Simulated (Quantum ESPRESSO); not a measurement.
# Infrared and Raman lines of CdTe

CdTe (space group F4̄3m, No. 216); a = 6.415 Å. The modes were computed with LDA in Quantum ESPRESSO, at the computed lattice constants. Each line is drawn with a width of 4 cm⁻¹, chosen for the plot; the lines are those of transverse modes, and the longitudinal ones of polar modes lie higher.

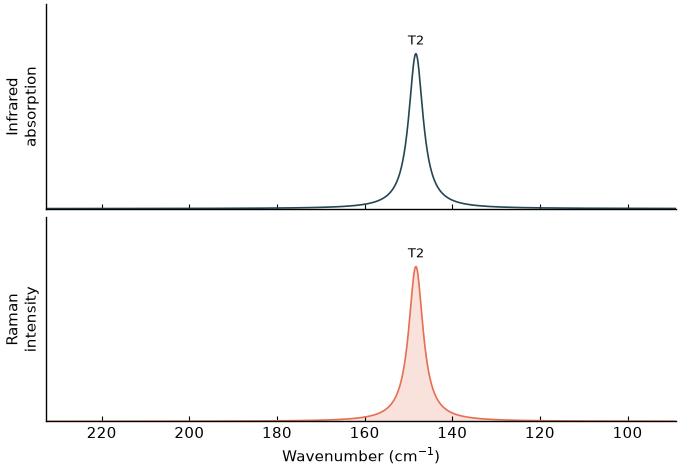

With two atoms in the primitive cell there are 3 optical modes. The two transverse ones lie at 148.3 cm⁻¹; the longitudinal one is lifted by its electric field. The crystal lacks a centre of inversion, which lets a mode appear in both spectra: 148 cm⁻¹.

Wall times in the study that this comes from, which may hold more runs than are used here (LDA, CdTe, 2 atoms, k-mesh 8×8×8, cutoff 102 Ry), on shared hosts:

| program | run | hardware | wall time |
| --- | --- | --- | --- |
| Quantum ESPRESSO's pw.x | SCF | 8 MPI ranks of Arm Neoverse V1 | 14 s |
| Quantum ESPRESSO's ph.x | phonons by linear response | 8 MPI ranks of Arm Neoverse V1 | 26 min |
| Quantum ESPRESSO's dynmat.x | zone-centre modes, IR and Raman | 1 thread of Arm Neoverse V1 | 0.45 s |

Each time is that of one step. Some steps read the files of earlier runs, which need not all be listed here.

[This study's Quantum ESPRESSO runs used a patched development version (8.0dev).]
